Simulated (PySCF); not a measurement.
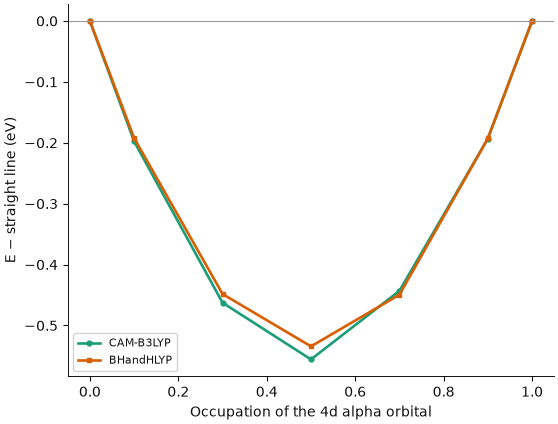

One 4d alpha orbital of Mo⁺ ([Kr] 4d⁵) is emptied in steps. The plot gives the energy less the straight line between the integer ends. PySCF, jorge-DZP-DKH, spin-free X2C-1e, unrestricted single determinants, no spin-orbit coupling.

### What do the curves say about each method?

CAM-B3LYP: convex (delocalisation error), largest departure −0.56 eV, removal energy 14.87 eV; BHandHLYP: convex (delocalisation error), largest departure −0.53 eV, removal energy 14.62 eV. The NIST semi-empirical removal energy is 16.16 eV. The exact energy is a straight line between whole electron numbers.
